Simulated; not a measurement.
# CsBe₂BO₃F₂: the ¹⁷O central transition at 11.7 and 23.5 T

CsBe₂BO₃F₂ in the trigonal space group R32. The field gradients at the nuclei come from a PBEsol calculation by the program. ¹⁷O has spin 5/2. Drawn is its central transition under fast spinning, to second order in the quadrupolar coupling, with 0.62 ppm of broadening; dotted lines mark the isotropic shift.

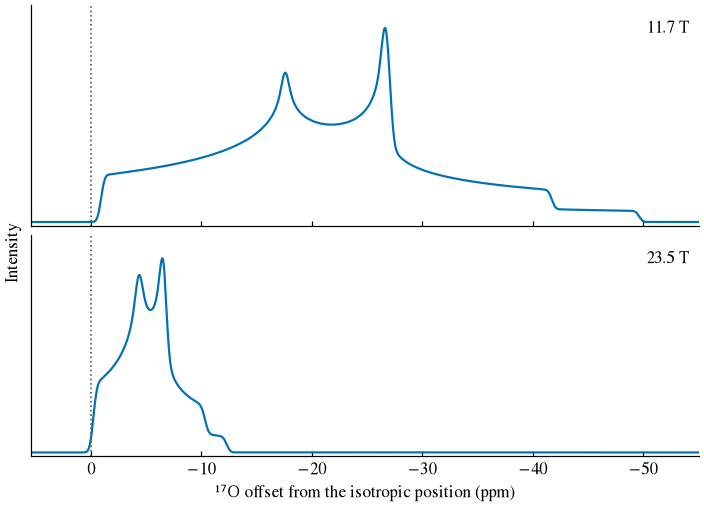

```
site                          neighbours  atoms in the computed cell  C_Q (MHz)     η
   O  one B and two Be at 1.38 to 1.64 Å                           3       3.77  0.63
```

One site gives one such line: its steps and horns come from crystallites in all orientations, not from several sites. The second-order effect pulls the line to the right of its isotropic position, the centre of gravity of O by 21.1 ppm at 11.7 T and by 5.2 ppm at 23.5 T. In ppm it falls with the square of the field, so the width shrinks by the same factor, 4.0.

Cost of the run (SCF and fields at the nuclei, PBEsol, CsBe2BO3F2, 9 atoms, k-mesh 5×5×5, cutoff 420 eV): 4.5 s of wall time on 4 threads of Arm Neoverse V1, shared host.
